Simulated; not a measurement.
Al$_{2}$O$_{3}$

```
Al O
1.0
     2.91020    0.00000    0.00000
    -1.45510    2.52031    0.00000
     0.00000    0.00000   17.32056
Al O
6 9
Direct
  0.66667 0.33333 0.14040
  0.33333 0.66667 0.47373
  0.00000 0.00000 0.80707
  0.00000 0.00000 0.30672
  0.66667 0.33333 0.64006
  0.33333 0.66667 0.97339
  0.66667 0.33333 0.30512
  0.33333 0.66667 0.63845
  0.00000 0.00000 0.97179
  0.33333 0.66667 0.08456
  0.00000 0.00000 0.41789
  0.66667 0.33333 0.75122
  0.00000 0.00000 0.19354
  0.66667 0.33333 0.52687
  0.33333 0.66667 0.86020
```

Space group R3m; a structure from a database of computed crystals, not necessarily the ambient phase; not relaxed (largest force 0.4 eV/Å); computed pressure about 20 GPa in this cell; PAW files of the earlier set (soft_1).

Theory: DFT PBEsol, scalar-relativistic, plane waves, PAW.

In a PAW calculation such maps are meaningful between the atoms, not at the nuclei.

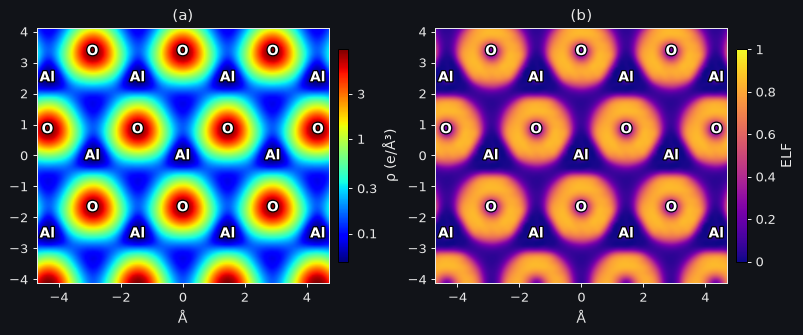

Figure 1. (a) valence electron density; (b) ELF on the (001) plane of the conventional cell.

Describe what can be read from this map.

The section cuts through Al and O sites. Al–O (1.68 Å): ρ is about 0.89 e/Å³ halfway; the ELF peaks at about 0.85 in the valence shell of O, 0.7 Å from its nucleus, and is about 0.80 at the midpoint. Between the atoms the lowest density in this plane is 0.08 e/Å³.

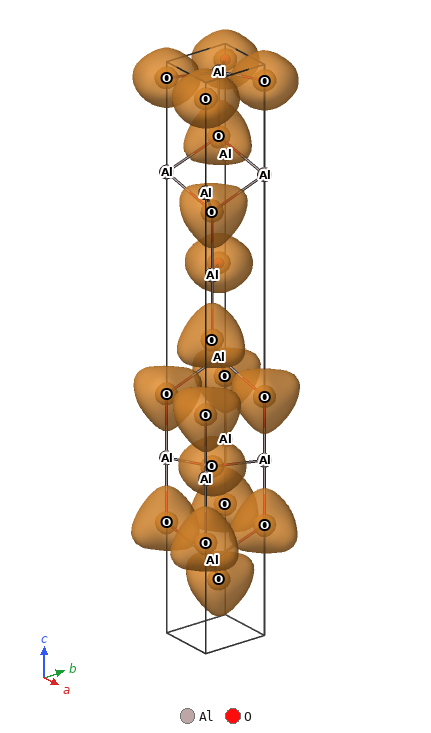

Figure 2. Isosurface of the electron localisation function at 0.65 (orange), seen slightly off an axis. Core shells and regions of very low density are left out. Sticks mark near contacts.

What do the ELF domains correspond to?

The surface consists of nine regions on O in which the atom's valence shell and bonds are merged, counted in one cell of 15 atoms. Regions shared between cells count once. Along the contacts the grid gives the following. Al–O (1.92 Å): the ELF peaks at about 0.85 in the valence shell of O, 0.7 Å from its nucleus, and is about 0.80 at the midpoint.

Does the calculation make it a metal, or give it a gap?

It is gapped, with a Kohn–Sham gap of 4.8 eV on the k-point mesh, an upper bound to the gap of this method.

Cost: the PBEsol single point behind this (5 atoms in its input) took 5.5 s on one thread of Intel Xeon 6975P-C (Granite Rapids), with a peak memory of 0.44 GiB. The command was `dft run input.yaml --threads 1 --pin off --max-ram 2048MiB --backend cpu --events-out ev --progress --plain --runs-dir out`. The host was shared, and the program was a development build.
